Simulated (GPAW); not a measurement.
# Band structure of PbIF

A single layer of PbIF with a square cell, 5.9 Å from its lowest to its highest nuclei, a = 4.237 Å in the plane. The bands below were calculated in GPAW with the LDA functional (a plane-wave cutoff of 600 eV). Dots are the computed points. Zero is the top of the valence band.

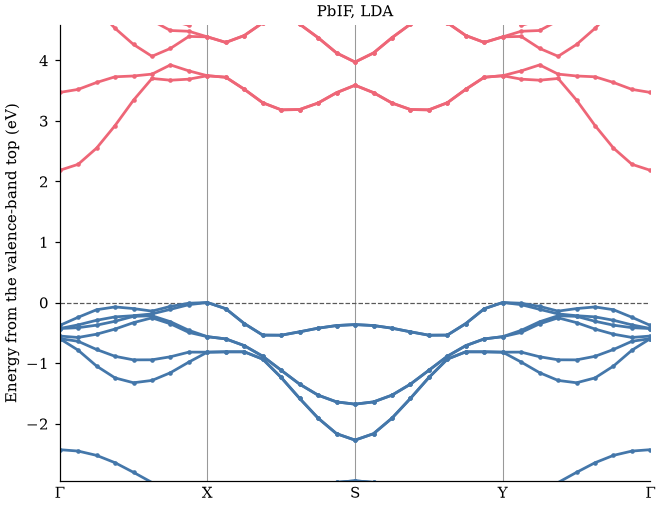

Along this path the valence-band top lies at X and Y and the conduction-band bottom at Γ. That makes an indirect gap of 2.18 eV. Vertical transitions start at 2.53 eV, between Γ and X (about 12 % of the way from Γ). The uppermost set of filled bands, six in number, spans 2.3 eV on these lines. LDA as a rule gives too small a gap, so the measured one is probably larger. Spin–orbit coupling is left out.

| point | highest filled (eV) | lowest empty (eV) | difference (eV) |
| --- | --- | --- | --- |
| Γ | −0.38 | 2.18 | 2.56 |
| X | 0.00 | 3.75 | 3.75 |
| S | −0.36 | 3.59 | 3.95 |
| Y | 0.00 | 3.75 | 3.75 |

Measured cost of this study's runs, whether or not they are used above (GPAW, LDA, PbIF, 6 atoms, cutoff 600 eV), all on 4 MPI ranks of Arm Neoverse V1, shared host:

| run | k-mesh | wall time |
| --- | --- | --- |
| SCF | 8×8×1 | 43 s |
| bands | – | 65 s |

Each time is that of one step. Some steps read the files of earlier runs, which need not all be listed here.
